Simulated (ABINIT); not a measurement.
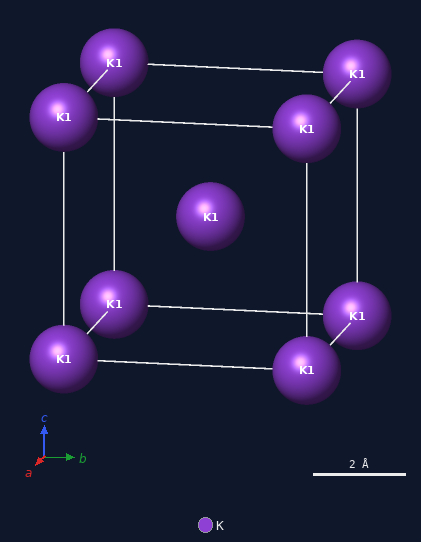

Fig. 1: The structure as given in the input (ball-and-stick view of the cell 2 times as large as that of the calculation, set on its symmetry axes, seen slightly off an axis; atoms are numbered from 1 in the order of the input). An atom can appear more than once, as a periodic image.

**K: band-structure run (part 1 of 3)**

- system: K (Im-3m, 1 atom in the cell)
- method: Kohn-Sham DFT of a periodic cell, r2SCAN, PseudoDojo NC SR PBE v0.4.1 standard, no spin polarisation (ABINIT 10.8.3)

The structure derives from a Materials Project entry.

Input file:
```
ndtset 2

pp_dirpath "./"
pseudos "K.upf"

acell 3*1.0 Angstrom
rprim
    -2.6975585167     2.6975585167     2.6975585167
     2.6975585167    -2.6975585167     2.6975585167
     2.6975585167     2.6975585167    -2.6975585167
ntypat 1
znucl 19
natom 1
typat 1
xred
     0.0000000000     0.0000000000     0.0000000000

ecut 44.0

ixc -497498
usekden 1
nc_xccc_gspace 1
boxcutmin 3.0

occopt 3
tsmear 0.05 eV

nstep 100

iomode 3
prtwf 0
prteig 0
prtebands 0
enunit 1
prtden1 1
prtkden1 1
prtvha1 1
prtvclmb1 1
prtpot1 1

kptopt1 1
ngkpt1 7 7 7
nshiftk1 1
shiftk1 0.0 0.0 0.0
nband1 9
tolvrs1 1.0e-9

iscf2 -2
getden2 1
getkden2 1
nband2 15
nbdbuf2 4
tolwfr2 1.0e-11
kptopt2 -5
ndivsm2 8
prteig2 1
prtvol2 -3
kptbounds2
     0.0000000000     0.0000000000     0.0000000000
     0.5000000000    -0.5000000000     0.5000000000
     0.0000000000     0.0000000000     0.5000000000
     0.0000000000     0.0000000000     0.0000000000
     0.2500000000     0.2500000000     0.2500000000
     0.5000000000    -0.5000000000     0.5000000000
```

Run on 4 threads of Arm Neoverse V2, 24 GiB of memory available, shared host.

Run as:
```bash
mpirun --bind-to none -np 4 abinit run.abi > log 2>&1
```

Output:
```
.Version 10.8.3 of ABINIT
 DATASET    1 : space group Im -3 m (#229); Bravais cI (body-center cubic)
================================================================================
 Values of the parameters that define the memory need for DATASET  1.
     intxc =       0    ionmov =       0      iscf =       7    lmnmax =       6
     lnmax =       6     mgfft =      80  mpssoang =       3    mqgrid =    3001
     natom =       1  nloc_mem =       1    nspden =       1   nspinor =       1
    nsppol =       1      nsym =      48    n1xccc =    2501    ntypat =       1
    occopt =       3   xclevel =       2
       mpw =        7418          nfft =      512000          nkpt =          20
================================================================================
================================================================================

 DATASET    2 : space group Im -3 m (#229); Bravais cI (body-center cubic)
================================================================================
 Values of the parameters that define the memory need for DATASET  2.
     intxc =       0    ionmov =       0      iscf =      -2    lmnmax =       6
     lnmax =       6     mgfft =      80  mpssoang =       3    mqgrid =    3001
     natom =       1  nloc_mem =       1    nspden =       1   nspinor =       1
    nsppol =       1      nsym =      48    n1xccc =    2501    ntypat =       1
    occopt =       3   xclevel =       2
       mpw =        7418          nfft =      512000          nkpt =          48
================================================================================
================================================================================

--------------------------------------------------------------------------------
------------- Echo of variables that govern the present computation ------------
--------------------------------------------------------------------------------
 -outvars: echo values of preprocessed input variables --------
            acell      1.8897261259E+00  1.8897261259E+00  1.8897261259E+00 Bohr
              amu      3.90983000E+01
        boxcutmin      3.00000000E+00
             ecut      4.40000000E+01 Hartree
           enunit           1
           getden1          0
           getden2          1
          getkden1          0
          getkden2          1
             iscf1          7
             iscf2         -2
              ixc     -497498
           jdtset        1    2
           kptopt1          1
           kptopt2         -5
         kptrlatt        7    0    0      0    7    0      0    0    7
          kptrlen1     6.18056829E+01
          kptrlen2     3.00000000E+01
            natom           1
            nband1          9
            nband2         15
           nbdbuf1          0
           nbdbuf2          4
   nc_xccc_gspace           1
           ndtset           2
           ndivsm1          0
           ndivsm2          8
            ngfft          80      80      80
             nkpt1         20
             nkpt2         48
            nstep         100
             nsym          48
           ntypat           1
           occopt           3
        prtebands           0
           prteig1          0
           prteig2          1
          prtkden           1
           prtpot1          1
           prtpot2          0
         prtvclmb1          1
         prtvclmb2          0
           prtvha1          1
           prtvha2          0
           prtvol1          0
           prtvol2         -3
            prtwf           0
            rprim     -2.6975585167E+00  2.6975585167E+00  2.6975585167E+00
                       2.6975585167E+00 -2.6975585167E+00  2.6975585167E+00
                       2.6975585167E+00  2.6975585167E+00 -2.6975585167E+00
           shiftk1     0.00000000E+00  0.00000000E+00  0.00000000E+00
           shiftk2     5.00000000E-01  5.00000000E-01  5.00000000E-01
          spgroup         229
           tolvrs1     1.00000000E-09
           tolvrs2     0.00000000E+00
           tolwfr1     0.00000000E+00
           tolwfr2     1.00000000E-11
           tsmear      1.83746611E-03 Hartree
            typat      1
          usekden           1
            znucl       19.00000

================================================================================

 chkinp: Checking input parameters for consistency, jdtset=   1.

 chkinp: Checking input parameters for consistency, jdtset=   2.

================================================================================
== DATASET  1 ==================================================================

--- !DatasetInfo
iteration_state: {dtset: 1, }
dimensions: {natom: 1, nkpt: 20, mband: 9, nsppol: 1, nspinor: 1, nspden: 1, mpw: 7418, }
cutoff_energies: {ecut:  44.0, pawecutdg:  -1.0, }
electrons: {nelect:   9.00000000E+00, charge:   0.00000000E+00, occopt:   3.00000000E+00, tsmear:   1.83746611E-03, }
meta: {optdriver: 0, ionmov: 0, optcell: 0, iscf: 7, paral_kgb: 0, }
...

 Real(R)+Recip(G) space primitive vectors, cartesian coordinates (Bohr,Bohr^-1):
 R(1)= -5.0976468  5.0976468  5.0976468  G(1)=  0.0000000  0.0980845  0.0980845
 R(2)=  5.0976468 -5.0976468  5.0976468  G(2)=  0.0980845  0.0000000  0.0980845
 R(3)=  5.0976468  5.0976468 -5.0976468  G(3)=  0.0980845  0.0980845  0.0000000
 Unit cell volume ucvol=  5.2986986E+02 bohr^3
 Angles (23,13,12)=  1.09471221E+02  1.09471221E+02  1.09471221E+02 degrees

 getcut: wavevector=  0.0000  0.0000  0.0000  ngfft=  80  80  80
         ecut(hartree)=     44.000   => boxcut(ratio)=   3.03484

 getcut : COMMENT -
  Note that boxcut > 2.2 ; recall that boxcut=Gcut(box)/Gcut(sphere) = 2
  is sufficient for exact treatment of convolution.
  Such a large boxcut is a waste : you could raise ecut
  e.g. ecut=  101.312887 Hartrees makes boxcut=2

--- Pseudopotential description ------------------------------------------------
- pspini: atom type   1  psp file is ./K.upf
12 -101130 2 -1 2222                          pspcod,pspxc,lmax,lloc,mmax
     nproj     2     2     2

   7.58172383E+01                                ecore*ucvol(ha*bohr**3)
--------------------------------------------------------------------------------

================================================================================

--- !BeginCycle
iteration_state: {dtset: 1, }
solver: {iscf: 7, nstep: 100, nline: 4, wfoptalg: 0, }
tolerances: {tolvrs: 1.00E-09, }
...

     iter   Etot(hartree)      deltaE(h)  residm     vres2
 ETOT  1  -30.346921875958    -3.035E+01 3.350E-02 7.430E+02
 ETOT  2  -30.357315453651    -1.039E-02 3.182E-03 2.070E+02
 ETOT  3  -30.358098808605    -7.834E-04 9.737E-04 8.980E+01
 ETOT  4  -30.358140908762    -4.210E-05 7.697E-04 1.962E+01
 ETOT  5  -30.358173498005    -3.259E-05 1.291E-04 7.318E+00
 ETOT  6  -30.358175870907    -2.373E-06 1.073E-04 3.973E+00
 ETOT  7  -30.358181594366    -5.723E-06 5.914E-05 1.625E-01
 ETOT  8  -30.358181625866    -3.150E-08 2.375E-05 6.225E-03
 ETOT  9  -30.358181633661    -7.795E-09 2.648E-05 1.188E-03
 ETOT 10  -30.358181634149    -4.882E-10 1.430E-05 9.967E-05
 ETOT 11  -30.358181634280    -1.307E-10 1.806E-05 3.364E-05
 ETOT 12  -30.358181634289    -9.312E-12 1.091E-05 2.110E-07
 ETOT 13  -30.358181634288     1.670E-12 1.360E-05 3.043E-09
 ETOT 14  -30.358181634283     4.295E-12 8.110E-06 2.295E-10

 At SCF step   14       vres2   =  2.29E-10 < tolvrs=  1.00E-09 =>converged.

Result for kinetic energy density :

--------------------------------------------------------------------------------
 Total kinetic energy density [Ha/Bohr^3]
)     Maximum=    2.1086E+00  at reduced coord.    0.9875    0.9875    0.9875
)     Minimum=    9.3553E-05  at reduced coord.    0.7500    0.5000    0.2500
   Integrated=    1.0264E+01
--------------------------------------------------------------------------------

 Cartesian components of stress tensor (hartree/bohr^3)
  sigma(1 1)=  3.71212048E-06  sigma(3 2)=  0.00000000E+00
  sigma(2 2)=  3.71212048E-06  sigma(3 1)=  0.00000000E+00
  sigma(3 3)=  3.71212048E-06  sigma(2 1)=  0.00000000E+00

--- !ResultsGS
iteration_state: {dtset: 1, }
comment   : Summary of ground state results
lattice_vectors:
- [ -5.0976468,   5.0976468,   5.0976468, ]
- [  5.0976468,  -5.0976468,   5.0976468, ]
- [  5.0976468,   5.0976468,  -5.0976468, ]
lattice_lengths: [   8.82938,    8.82938,    8.82938, ]
lattice_angles: [109.471, 109.471, 109.471, ] # degrees, (23, 13, 12)
lattice_volume:   5.2986986E+02
convergence: {deltae:  4.295E-12, res2:  2.295E-10, residm:  8.110E-06, diffor: null, }
etotal    :  -3.03581816E+01
entropy   :   0.00000000E+00
fermie    :   4.14180311E-02
cartesian_stress_tensor: # hartree/bohr^3
- [  3.71212048E-06,   0.00000000E+00,   0.00000000E+00, ]
- [  0.00000000E+00,   3.71212048E-06,   0.00000000E+00, ]
- [  0.00000000E+00,   0.00000000E+00,   3.71212048E-06, ]
pressure_GPa:  -1.0921E-01
xred      :
- [  0.0000E+00,   0.0000E+00,   0.0000E+00,  K]
cartesian_forces: # hartree/bohr
- [ -0.00000000E+00,  -0.00000000E+00,  -0.00000000E+00, ]
force_length_stats: {min:   0.00000000E+00, max:   0.00000000E+00, mean:   0.00000000E+00, }
...

 Integrated electronic density in atomic spheres:
 ------------------------------------------------
 Atom  Sphere_radius  Integrated_density
    1        2.00000          6.93420841
================================================================================

 ----iterations are completed or convergence reached----

 Mean square residual over all n,k,spin=   90.513E-09; max=  81.103E-07
 reduced coordinates (array xred) for    1 atoms
       0.000000000000      0.000000000000      0.000000000000
 rms dE/dt=  0.0000E+00; max dE/dt=  0.0000E+00; dE/dt below (all hartree)
    1       0.000000000000      0.000000000000      0.000000000000

 cartesian coordinates (angstrom) at end:
    1      0.00000000000000     0.00000000000000     0.00000000000000

 cartesian forces (hartree/bohr) at end:
    1     -0.00000000000000    -0.00000000000000    -0.00000000000000
 frms,max,avg= 0.0000000E+00 0.0000000E+00   0.000E+00  0.000E+00  0.000E+00 h/b

 cartesian forces (eV/Angstrom) at end:
    1     -0.00000000000000    -0.00000000000000    -0.00000000000000
 frms,max,avg= 0.0000000E+00 0.0000000E+00   0.000E+00  0.000E+00  0.000E+00 e/A
 length scales=  1.889726125908  1.889726125908  1.889726125908 bohr
              =  1.000000000000  1.000000000000  1.000000000000 angstroms
 Fermi (or HOMO) energy (eV) =   1.12704   Average Vxc (eV)=  -5.78449
 Eigenvalues (   eV  ) for nkpt=  20  k points:
 kpt#   1, nband=  9, wtk=  0.00292, kpt=  0.0000  0.0000  0.0000 (reduced coord)
 -32.53491  -15.20027  -15.20027  -15.20027   -1.07423    5.90685    5.90685    5.90685
   6.83122
 prteigrs : prtvol=0 or 1, do not print more k-points.

--- !EnergyTerms
iteration_state     : {dtset: 1, }
comment             : Components of total free energy in Hartree
kinetic             :  1.02637095271225E+01
hartree             :  9.81119850037875E+00
xc                  : -6.67221770230182E+00
Ewald energy        : -1.44565679359671E+01
psp_core            :  1.43086527531198E-01
local_psp           : -3.37524142076667E+01
non_local_psp       :  4.30527025137908E+00
internal            : -3.03579350395241E+01
'-kT*entropy'       : -2.46594759215503E-04
total_energy        : -3.03581816342833E+01
total_energy_eV     : -8.26088206176130E+02
band_energy         : -5.73686299803141E+00
...

 Cartesian components of stress tensor (hartree/bohr^3)
  sigma(1 1)=  3.71212048E-06  sigma(3 2)=  0.00000000E+00
  sigma(2 2)=  3.71212048E-06  sigma(3 1)=  0.00000000E+00
  sigma(3 3)=  3.71212048E-06  sigma(2 1)=  0.00000000E+00

-Cartesian components of stress tensor (GPa)         [Pressure= -1.0921E-01 GPa]
- sigma(1 1)=  1.09214355E-01  sigma(3 2)=  0.00000000E+00
- sigma(2 2)=  1.09214355E-01  sigma(3 1)=  0.00000000E+00
- sigma(3 3)=  1.09214355E-01  sigma(2 1)=  0.00000000E+00

================================================================================
== DATASET  2 ==================================================================

--- !DatasetInfo
iteration_state: {dtset: 2, }
dimensions: {natom: 1, nkpt: 48, mband: 15, nsppol: 1, nspinor: 1, nspden: 1, mpw: 7418, }
cutoff_energies: {ecut:  44.0, pawecutdg:  -1.0, }
electrons: {nelect:   9.00000000E+00, charge:   0.00000000E+00, occopt:   3.00000000E+00, tsmear:   1.83746611E-03, }
meta: {optdriver: 0, ionmov: 0, optcell: 0, iscf: -2, paral_kgb: 0, }
...

 mkfilename : getden/=0, take file _DEN from output of DATASET   1.

 mkfilename : getkden/=0, take file _KDEN from output of DATASET   1.

 Real(R)+Recip(G) space primitive vectors, cartesian coordinates (Bohr,Bohr^-1):
 R(1)= -5.0976468  5.0976468  5.0976468  G(1)=  0.0000000  0.0980845  0.0980845
 R(2)=  5.0976468 -5.0976468  5.0976468  G(2)=  0.0980845  0.0000000  0.0980845
 R(3)=  5.0976468  5.0976468 -5.0976468  G(3)=  0.0980845  0.0980845  0.0000000
 Unit cell volume ucvol=  5.2986986E+02 bohr^3
 Angles (23,13,12)=  1.09471221E+02  1.09471221E+02  1.09471221E+02 degrees

 getcut: wavevector=  0.0000  0.0000  0.0000  ngfft=  80  80  80
         ecut(hartree)=     44.000   => boxcut(ratio)=   3.03484

 getcut : COMMENT -
  Note that boxcut > 2.2 ; recall that boxcut=Gcut(box)/Gcut(sphere) = 2
  is sufficient for exact treatment of convolution.
  Such a large boxcut is a waste : you could raise ecut
  e.g. ecut=  101.312887 Hartrees makes boxcut=2

--------------------------------------------------------------------------------
```

The r2SCAN band structure behind this took 4.4 min (wall time) on 4 MPI ranks of Arm Neoverse V2. The machine was shared with other jobs.
